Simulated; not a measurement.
# NiH2(SeMe2)2 (C4H14NiSe2): one molecule under many settings

Aim: run NiH2(SeMe2)2 (C4H14NiSe2) under a spread of inputs, and see what each costs and gives.

Method: the settings change from run to run; program: unnamed code, Gaussian basis.

### Step 1. The molecule

The geometry comes from an earlier relaxation with PBE-D4/def2-SVP; it is a stationary point, not always the lowest conformer.

21 atoms, charge 0, spin multiplicity 1.

Atoms are counted from 1 here; the program's logs count them from 0.

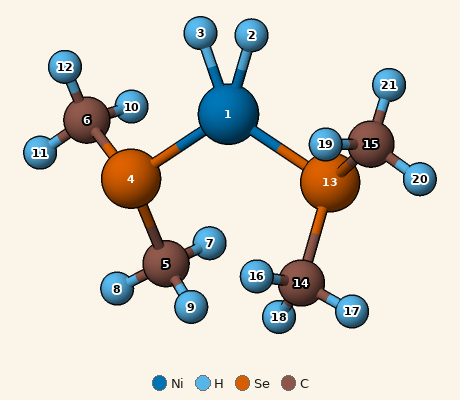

The structure; colours as in the key; atoms are numbered from 1 in the order of the file.

### Step 2. revPBE0/STO-3G

This run has atoms shaken by 0.15 Å, D3(BJ) dispersion.

in.yaml

```yaml
crystal:
  periodic: [false, false, false]
  atoms:
    - {symbol: Ni, position_ang: [0.764201, 0.806424, -0.396367]}
    - {symbol: H, position_ang: [2.373593, 1.397967, -0.358426]}
    - {symbol: H, position_ang: [1.390907, 2.053135, -0.482708]}
    - {symbol: Se, position_ang: [-1.213534, 1.230419, 0.021496]}
    - {symbol: C, position_ang: [-2.458536, -0.109626, -0.309520]}
    - {symbol: C, position_ang: [-2.008499, 2.653225, -1.050461]}
    - {symbol: H, position_ang: [-1.903374, -0.216305, -1.590482]}
    - {symbol: H, position_ang: [-3.568747, 0.229726, -0.851946]}
    - {symbol: H, position_ang: [-2.323382, -0.995685, 0.114984]}
    - {symbol: H, position_ang: [-1.603880, 2.209152, -2.167863]}
    - {symbol: H, position_ang: [-3.037976, 3.367158, -1.084384]}
    - {symbol: H, position_ang: [-1.552487, 3.893658, -0.909953]}
    - {symbol: Se, position_ang: [1.319979, -1.223441, -0.122036]}
    - {symbol: C, position_ang: [0.233117, -2.056436, 1.486247]}
    - {symbol: C, position_ang: [2.916291, -1.475905, 0.917881]}
    - {symbol: H, position_ang: [0.228537, -1.416663, 1.925874]}
    - {symbol: H, position_ang: [0.345904, -2.963829, 1.796125]}
    - {symbol: H, position_ang: [-1.027527, -2.124220, 0.982932]}
    - {symbol: H, position_ang: [3.162719, -0.929722, 1.839599]}
    - {symbol: H, position_ang: [3.410926, -2.789245, 1.118885]}
    - {symbol: H, position_ang: [3.774128, -1.250957, 0.358698]}
basis:
  gaussian: {orbitals: STO-3G}
hamiltonian: {xc: {name: revPBE0}, dispersion: d3bj}
output: {forces: true}
```

Launch:

```sh
> dft run in.yaml --threads 4 --pin off --events-out ev --progress --plain --max-ram 8704MiB
```

The log of the run:

```text
Functional definition: revPBE0
  name "revPBE0"
  cite "Zhang & Yang, Phys. Rev. Lett. 80, 890 (1998) doi:10.1103/PhysRevLett.80.890"
  cite "Adamo & Barone, J. Chem. Phys. 110, 6158 (1999) doi:10.1063/1.478522"
  cite "Perdew, Burke & Ernzerhof, Phys. Rev. Lett. 77, 3865 (1996) doi:10.1103/PhysRevLett.77.3865"
  parameter a = 0.25
  parameter kappa = 1.245
  parameter beta = 0.06672455060314922
  exchange = (1 - a)*pbe_x(kappa = kappa, mu = beta*pi^2/3) + a*exact_x
  correlation = pbe_c(beta = beta)
1008 factors; integrals over basis functions are off by at most 1.7e-3 eV
mean field evaluation 1: about -173583.7320 eV, gradient 2.6e2 eV
mean field evaluation 2: about -173365.0776 eV, gradient 1.9e2 eV
mean field evaluation 4: about -173993.1315 eV, gradient 1.3e2 eV
mean field evaluation 8: about -173993.1330 eV, gradient 1.3e2 eV
mean field evaluation 16: about -174127.1094 eV, gradient 1.2e1 eV
mean field evaluation 32: about -174127.3185 eV, gradient 3.8e-1 eV
mean field -174127.35792971 eV, -6399.0623761543 hartree, gradient 2.3e-5 eV, S^2 0.000000; 4 other end points of the search recorded, 0 dependent functions left out
the calculation of the forces begins
reference -174127.35796435 eV, -6399.0623774276 hartree; 67, 67 occupied and 21, 21 virtual orbitals, 1008 factors
Total energy: -174128.77237003 eV, -6399.1143558774 hartree
Atom 0 at     0.764201     0.806424    -0.396367 Å, force     3.912415     2.119606     0.877051 eV/Å
Atom 1 at     2.373593     1.397967    -0.358426 Å, force    -1.808019    -2.422272     0.411738 eV/Å
Atom 2 at     1.390907     2.053135    -0.482708 Å, force    -2.730491    -0.264148    -0.449664 eV/Å
Atom 3 at    -1.213534     1.230419     0.021496 Å, force     1.753848     3.309457     3.940765 eV/Å
Atom 4 at    -2.458536    -0.109626    -0.309520 Å, force    -2.979563     4.777408   -13.317944 eV/Å
Atom 5 at    -2.008499     2.653225    -1.050461 Å, force     0.405681     7.116345    -5.231222 eV/Å
Atom 6 at    -1.903374    -0.216305    -1.590482 Å, force    -2.478909    -1.259296     4.460524 eV/Å
Atom 7 at    -3.568747     0.229726    -0.851946 Å, force     3.569116    -1.121262     3.432606 eV/Å
Atom 8 at    -2.323382    -0.995685     0.114984 Å, force     0.309365    -4.912679     2.892203 eV/Å
Atom 9 at    -1.603880     2.209152    -2.167863 Å, force    -2.115480     2.507853     3.294196 eV/Å
Atom 10 at    -3.037976     3.367158    -1.084384 Å, force     1.287235    -4.670852     0.394096 eV/Å
Atom 11 at    -1.552487     3.893658    -0.909953 Å, force     0.808724    -5.220920    -0.095252 eV/Å
Atom 12 at     1.319979    -1.223441    -0.122036 Å, force    -0.773787    -1.596292     0.526404 eV/Å
Atom 13 at     0.233117    -2.056436     1.486247 Å, force    -7.134587   -19.713162   -25.682669 eV/Å
Atom 14 at     2.916291    -1.475905     0.917881 Å, force     3.861681    -5.622909     1.788405 eV/Å
Atom 15 at     0.228537    -1.416663     1.925874 Å, force    -0.011454    27.075300    20.388629 eV/Å
Atom 16 at     0.345904    -2.963829     1.796125 Å, force     2.066656    -6.685356     2.603620 eV/Å
Atom 17 at    -1.027527    -2.124220     0.982932 Å, force     5.174360     0.358379     2.018636 eV/Å
Atom 18 at     3.162719    -0.929722     1.839599 Å, force    -1.408774     0.053989     0.429075 eV/Å
Atom 19 at     3.410926    -2.789245     1.118885 Å, force    -3.208407     4.844521    -0.454713 eV/Å
Atom 20 at     3.774128    -1.250957     0.358698 Å, force     1.500390     1.326291    -2.226486 eV/Å
Dipole moment:    -0.640312    -0.240861     0.336055 e Å
```

Run time: 6.5 s. Hardware: 4 threads of Intel Xeon Platinum 8488C, shared host.

Largest force 33.893 eV/Å, dipole 3.66 D.

### Step 3. r2SCAN50/def2-mTZVP

Set apart from the defaults: a point charge of 1.00 e beside it, D3(BJ) with three-body dispersion.

in.yaml

```yaml
crystal:
  periodic: [false, false, false]
  atoms:
    - {symbol: Ni, position_ang: [0.854552, 0.828305, -0.233010]}
    - {symbol: H, position_ang: [2.224246, 1.436948, -0.435803]}
    - {symbol: H, position_ang: [1.489781, 2.157888, -0.576393]}
    - {symbol: Se, position_ang: [-1.280909, 1.378918, 0.018896]}
    - {symbol: C, position_ang: [-2.479232, -0.009721, -0.735805]}
    - {symbol: C, position_ang: [-1.753840, 2.741161, -1.338731]}
    - {symbol: H, position_ang: [-2.142834, -0.288031, -1.752273]}
    - {symbol: H, position_ang: [-3.521769, 0.363173, -0.757768]}
    - {symbol: H, position_ang: [-2.413983, -0.889962, -0.069107]}
    - {symbol: H, position_ang: [-1.501292, 2.368970, -2.349383]}
    - {symbol: H, position_ang: [-2.830572, 2.990875, -1.269076]}
    - {symbol: H, position_ang: [-1.136277, 3.629089, -1.109312]}
    - {symbol: Se, position_ang: [1.332079, -1.330554, -0.032962]}
    - {symbol: C, position_ang: [0.207534, -2.197326, 1.351974]}
    - {symbol: C, position_ang: [3.012705, -1.514367, 0.998356]}
    - {symbol: H, position_ang: [0.207135, -1.587482, 2.274994]}
    - {symbol: H, position_ang: [0.584286, -3.218098, 1.558260]}
    - {symbol: H, position_ang: [-0.819703, -2.256321, 0.945673]}
    - {symbol: H, position_ang: [2.922640, -0.980527, 1.963044]}
    - {symbol: H, position_ang: [3.244056, -2.585081, 1.161107]}
    - {symbol: H, position_ang: [3.801404, -1.037847, 0.387300]}
basis:
  gaussian: {orbitals: def2-mTZVP, point_charges: [{charge: 1.00, position_ang: [6.374, 0.666, -0.192]}]}
hamiltonian: {xc: {name: r2SCAN50}, dispersion: d3bjatm}
output: {forces: true}
```

Launched as before.

The log of the run:

```text
Functional definition: r2SCAN50
  name "r2SCAN50"
  cite "Bursch, Neugebauer, Ehlert & Grimme, J. Chem. Phys. 156, 134105 (2022) doi:10.1063/5.0086040"
  cite "Furness, Kaplan, Ning, Perdew & Sun, J. Phys. Chem. Lett. 11, 8208 (2020) doi:10.1021/acs.jpclett.0c02405"
  cite "Furness, Kaplan, Ning, Perdew & Sun, J. Phys. Chem. Lett. 11, 9248 (2020) doi:10.1021/acs.jpclett.0c03077"
  parent r2scan
  parameter a = 0.5
  parameter k0 = 0.174
  parameter k1 = 0.065
  parameter a1 = 4.9479
  exchange = (1 - a)*r2scan_x(k0 = k0, k1 = k1, a1 = a1) + a*exact_x
  correlation = r2scan_c
2216 factors; integrals over basis functions are off by at most 1.1e-3 eV
mean field evaluation 1: about -176089.7679 eV, gradient 1.3e2 eV
mean field evaluation 2: about -175359.6922 eV, gradient 5.0e2 eV
mean field evaluation 4: about -176101.4780 eV, gradient 8.9e1 eV
mean field evaluation 8: about -176111.0675 eV, gradient 3.6e0 eV
mean field evaluation 16: about -176111.0748 eV, gradient 1.3e-2 eV
mean field -176111.07482163 eV, -6471.9626273209 hartree, gradient 6.0e-5 eV, S^2 0.000000; 0 other end points of the search recorded, 0 dependent functions left out
the calculation of the forces begins
reference -176111.07483273 eV, -6471.9626277289 hartree; 67, 67 occupied and 156, 156 virtual orbitals, 2216 factors
Total energy: -176111.33271976 eV, -6471.9721049024 hartree
Atom 0 at     0.854552     0.828305    -0.233010 Å, force     0.717210     0.315703    -0.165161 eV/Å
Atom 1 at     2.224246     1.436948    -0.435803 Å, force     0.074030    -0.179017    -0.032939 eV/Å
Atom 2 at     1.489781     2.157888    -0.576393 Å, force    -0.318938    -0.068080     0.121900 eV/Å
Atom 3 at    -1.280909     1.378918     0.018896 Å, force    -1.204154     0.157166    -1.040122 eV/Å
Atom 4 at    -2.479232    -0.009721    -0.735805 Å, force     0.056303    -0.155611     0.068699 eV/Å
Atom 5 at    -1.753840     2.741161    -1.338731 Å, force     0.148087     0.143489     0.002036 eV/Å
Atom 6 at    -2.142834    -0.288031    -1.752273 Å, force    -0.288545     0.256482     0.852540 eV/Å
Atom 7 at    -3.521769     0.363173    -0.757768 Å, force     0.919588    -0.291151     0.049521 eV/Å
Atom 8 at    -2.413983    -0.889962    -0.069107 Å, force    -0.118417     0.710434    -0.568061 eV/Å
Atom 9 at    -1.501292     2.368970    -2.349383 Å, force    -0.214467     0.278298     0.876996 eV/Å
Atom 10 at    -2.830572     2.990875    -1.269076 Å, force     0.929452    -0.245303    -0.014203 eV/Å
Atom 11 at    -1.136277     3.629089    -1.109312 Å, force    -0.543076    -0.703088    -0.213804 eV/Å
Atom 12 at     1.332079    -1.330554    -0.032962 Å, force     0.195331    -0.627090     1.073775 eV/Å
Atom 13 at     0.207534    -2.197326     1.351974 Å, force    -0.042402    -0.070831     0.048116 eV/Å
Atom 14 at     3.012705    -1.514367     0.998356 Å, force    -0.045576    -0.047587     0.143442 eV/Å
Atom 15 at     0.207135    -1.587482     2.274994 Å, force     0.003030    -0.496753    -0.792842 eV/Å
Atom 16 at     0.584286    -3.218098     1.558260 Å, force    -0.334549     0.863066    -0.196834 eV/Å
Atom 17 at    -0.819703    -2.256321     0.945673 Å, force     0.881199     0.034082     0.333669 eV/Å
Atom 18 at     2.922640    -0.980527     1.963044 Å, force     0.066472    -0.446349    -0.791708 eV/Å
Atom 19 at     3.244056    -2.585081     1.161107 Å, force    -0.145719     0.901846    -0.128695 eV/Å
Atom 20 at     3.801404    -1.037847     0.387300 Å, force    -0.561844    -0.352540     0.380962 eV/Å
Dipole moment:    -0.999987    -0.420664     0.124522 e Å
```

Run time: 11 s. Hardware: 4 threads of Intel Xeon Platinum 8488C, shared host; peak memory 1 GiB.

Largest force 1.599 eV/Å, dipole 5.25 D.

### Step 4. HSE06/STO-3G

Set apart from the defaults: multiplicity 3, D3(BJ) with three-body dispersion, the search for lower states set to off.

Changes to in.yaml since step 3:

```diff
@@ -25,4 +25,5 @@
 basis:
-  gaussian: {orbitals: def2-mTZVP, point_charges: [{charge: 1.00, position_ang: [6.374, 0.666, -0.192]}]}
-hamiltonian: {xc: {name: r2SCAN50}, dispersion: d3bjatm}
-output: {forces: true}
+  gaussian: {orbitals: STO-3G}
+magnetization: {spin_polarized: true, initial_magnetization: 2}
+hamiltonian: {xc: {name: HSE06}, dispersion: d3bjatm}
+scf: {lower_state_search: off}
```

Launched as before.

The log of the run:

```text
Functional definition: HSE06
  name "HSE06"
  cite "Heyd, Scuseria & Ernzerhof, J. Chem. Phys. 118, 8207 (2003) doi:10.1063/1.1564060"
  cite "Krukau, Vydrov, Izmaylov & Scuseria, J. Chem. Phys. 125, 224106 (2006) doi:10.1063/1.2404663"
  cite "Heyd & Scuseria, J. Chem. Phys. 120, 7274 (2004) doi:10.1063/1.1668634"
  cite "Ernzerhof & Perdew, J. Chem. Phys. 109, 3313 (1998) doi:10.1063/1.476928"
  cite "Perdew, Burke & Ernzerhof, Phys. Rev. Lett. 77, 3865 (1996) doi:10.1103/PhysRevLett.77.3865"
  parent pbe
  parameter a = 0.25
  parameter omega = 0.11/bohr
  # The whole range is PBE's own exchange, as in plane waves. The composition of these papers is wPBEh.
  exchange = pbe_x - a*pbe_x_sr(omega) + a*exact_x_sr(omega)
  correlation = pbe_c
these checks for a lower state are left out or cut short: stability, starts, cluster_reference, orbital_swaps, neighbouring_geometries, increment
998 factors; integrals over basis functions are off by at most 1.9e-3 eV
136 factors; integrals over basis functions are off by at most 1.9e-7 eV
mean field evaluation 1: about -173605.8364 eV, gradient 1.7e2 eV
mean field evaluation 2: about -173543.8885 eV, gradient 1.5e2 eV
mean field evaluation 4: about -173623.1210 eV, gradient 2.0e2 eV
mean field evaluation 8: about -173902.9797 eV, gradient 1.2e2 eV
mean field evaluation 16: about -174127.1913 eV, gradient 1.6e0 eV
mean field -174128.90111025 eV, -6399.1190869935 hartree, gradient 6.2e-6 eV, S^2 2.250655; 0 other end points of the search recorded, 0 dependent functions left out
reference -174128.90114833 eV, -6399.1190883928 hartree; 68, 66 occupied and 20, 22 virtual orbitals, 998 factors
Total energy: -174129.39026497 eV, -6399.1370630976 hartree
Checks for a lower state left out: stability, starts, cluster_reference, orbital_swaps, neighbouring_geometries, increment
```

Run time: 5.5 s. Hardware: 4 threads of Intel Xeon Platinum 8488C, shared host.

⟨S²⟩ 2.251. The spin excess of 0.25 shows a contaminated determinant.

### Step 5. B2PLYP/6-31G

Set apart from the defaults: charge +1, multiplicity 2, atoms shaken by 0.08 Å, density fitting with def2-universal-jkfit.

in.yaml

```yaml
crystal:
  periodic: [false, false, false]
  atoms:
    - {symbol: Ni, position_ang: [0.796759, 0.672690, -0.211566]}
    - {symbol: H, position_ang: [2.271610, 1.324342, -0.373396]}
    - {symbol: H, position_ang: [1.528170, 2.152495, -0.629106]}
    - {symbol: Se, position_ang: [-1.299641, 1.322418, 0.072830]}
    - {symbol: C, position_ang: [-2.446358, 0.088723, -0.881528]}
    - {symbol: C, position_ang: [-1.808937, 2.795340, -1.344564]}
    - {symbol: H, position_ang: [-2.194656, -0.265804, -1.792517]}
    - {symbol: H, position_ang: [-3.451222, 0.376609, -0.607340]}
    - {symbol: H, position_ang: [-2.451502, -0.949585, -0.073087]}
    - {symbol: H, position_ang: [-1.551796, 2.399312, -2.341706]}
    - {symbol: H, position_ang: [-2.876379, 3.054627, -1.194868]}
    - {symbol: H, position_ang: [-1.118149, 3.680617, -1.264845]}
    - {symbol: Se, position_ang: [1.167149, -1.426949, -0.030846]}
    - {symbol: C, position_ang: [0.232967, -2.103300, 1.401093]}
    - {symbol: C, position_ang: [3.053592, -1.343942, 0.858081]}
    - {symbol: H, position_ang: [0.290035, -1.681805, 2.197664]}
    - {symbol: H, position_ang: [0.639383, -3.225581, 1.447365]}
    - {symbol: H, position_ang: [-0.790757, -2.116578, 0.939715]}
    - {symbol: H, position_ang: [3.006321, -0.949950, 2.062630]}
    - {symbol: H, position_ang: [3.168004, -2.535563, 1.188200]}
    - {symbol: H, position_ang: [3.780434, -1.059623, 0.403335]}
basis:
  gaussian: {orbitals: 6-31G, fitting: {mean_field: def2-universal-jkfit}}
total_charge: 1
magnetization: {spin_polarized: true, initial_magnetization: 1}
hamiltonian: {xc: {name: B2PLYP}}
output: {forces: true}
```

Same command.

The log of the run:

```text
Functional definition: B2PLYP
  name "B2PLYP"
  cite "Grimme, J. Chem. Phys. 124, 034108 (2006) doi:10.1063/1.2148954"
  cite "Becke, Phys. Rev. A 38, 3098 (1988) doi:10.1103/PhysRevA.38.3098"
  cite "Lee, Yang & Parr, Phys. Rev. B 37, 785 (1988) doi:10.1103/PhysRevB.37.785"
  parameter a = 0.53
  parameter c = 0.27
  exchange = (1 - a)*b88_x + a*exact_x
  correlation = (1 - c)*lyp_c + c*(mp2_os + mp2_ss)
1348 factors; integrals over basis functions are off by at most 7.9e-2 eV
mean field evaluation 1: about -175998.5562 eV, gradient 9.8e1 eV
mean field evaluation 2: about -175998.5537 eV, gradient 9.8e1 eV
mean field evaluation 4: about -175999.4106 eV, gradient 9.1e1 eV
mean field evaluation 8: about -176029.6983 eV, gradient 5.4e0 eV
mean field evaluation 16: about -176030.6880 eV, gradient 1.7e0 eV
mean field evaluation 32: about -176031.2319 eV, gradient 7.4e-1 eV
mean field evaluation 64: about -176030.9359 eV, gradient 3.1e0 eV
mean field -176031.23733363 eV, -6469.0286537526 hartree, gradient 2.5e-6 eV, S^2 0.809963; 6 other end points of the search recorded, 0 dependent functions left out
27 core orbitals not correlated: weight in the atoms' cores, before any rotation towards them, 1.000 or more for the frozen orbitals, at most 0.000 for the correlated occupied ones
reference -176031.23753553 eV, -6469.0286611724 hartree; 40, 39 occupied and 84, 85 virtual orbitals, 1348 factors
second order -37.99195423 eV of doubles, -0.00000000 eV of singles
the calculation of the forces begins
Total energy: -176041.49536317 eV, -6469.4056293852 hartree
Atom 0 at     0.796759     0.672690    -0.211566 Å, force     1.796623     3.614026    -0.986933 eV/Å
Atom 1 at     2.271610     1.324342    -0.373396 Å, force    -1.522878     0.962000    -0.501108 eV/Å
Atom 2 at     1.528170     2.152495    -0.629106 Å, force     0.695257    -2.121218     0.779499 eV/Å
Atom 3 at    -1.299641     1.322418     0.072830 Å, force    -1.545584     2.302641    -1.324877 eV/Å
Atom 4 at    -2.446358     0.088723    -0.881528 Å, force    -1.461961    -3.507077     7.240997 eV/Å
Atom 5 at    -1.808937     2.795340    -1.344564 Å, force     1.226356     0.692690     0.181033 eV/Å
Atom 6 at    -2.194656    -0.265804    -1.792517 Å, force     0.697917    -0.585385    -3.249127 eV/Å
Atom 7 at    -3.451222     0.376609    -0.607340 Å, force    -0.481322     0.436105    -1.133117 eV/Å
Atom 8 at    -2.451502    -0.949585    -0.073087 Å, force     0.310178     2.562985    -2.521914 eV/Å
Atom 9 at    -1.551796     2.399312    -2.341706 Å, force    -0.615365    -0.322910     0.394514 eV/Å
Atom 10 at    -2.876379     3.054627    -1.194868 Å, force     0.750797    -0.231934    -0.110418 eV/Å
Atom 11 at    -1.118149     3.680617    -1.264845 Å, force    -0.868273    -0.682143     0.587611 eV/Å
Atom 12 at     1.167149    -1.426949    -0.030846 Å, force     4.323295     0.005267    -1.519253 eV/Å
Atom 13 at     0.232967    -2.103300     1.401093 Å, force    -1.849263    -9.455512    -9.315464 eV/Å
Atom 14 at     3.053592    -1.343942     0.858081 Å, force   -10.036671    -7.683534    11.061624 eV/Å
Atom 15 at     0.290035    -1.681805     2.197664 Å, force     0.649870     5.455365    10.047998 eV/Å
Atom 16 at     0.639383    -3.225581     1.447365 Å, force    -1.386036     2.317074     0.503046 eV/Å
Atom 17 at    -0.790757    -2.116578     0.939715 Å, force     0.517429    -0.404168     1.261536 eV/Å
Atom 18 at     3.006321    -0.949950     2.062630 Å, force    -0.155237    -0.208542    -3.706487 eV/Å
Atom 19 at     3.168004    -2.535563     1.188200 Å, force     0.139292     2.851817    -1.357535 eV/Å
Atom 20 at     3.780434    -1.059623     0.403335 Å, force     8.815575     4.002454    -6.331625 eV/Å
Dipole moment:    -0.021123    -0.017548     0.003794 e Å
```

It took 65 s on 4 threads of Intel Xeon Platinum 8488C, shared host; peak memory 1.1 GiB.

Largest force 16.797 eV/Å, ⟨S²⟩ 0.810.

### Step 6. The runs in one table

```
              level  charge  multiplicity               geometry  functions  energy (eV)   time
     revPBE0/STO-3G       0             1                 shaken         88  -174128.772  6.5 s
r2SCAN50/def2-mTZVP       0             1  relaxed, point charge        223  -176111.333   11 s
       HSE06/STO-3G       0             3                relaxed         88  -174129.390  5.5 s
       B2PLYP/6-31G       1             2                 shaken        151  -176041.495   65 s
```

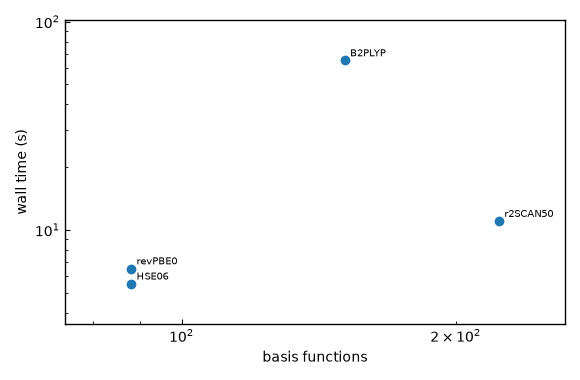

Wall time against the number of basis functions (shared host).

### Step 7. Summary of results

| quantity | value |
| --- | --- |
| runs | 4 |
| quickest | HSE06/STO-3G, 5.5 s |
| slowest | B2PLYP/6-31G, 65 s |

**Reading.** The runs differ in state or geometry as well as level, so their energies can't be set against each other. Run time spans a factor of 12, from HSE06/STO-3G to B2PLYP/6-31G. The jobs differ in tasks and options as well as level.
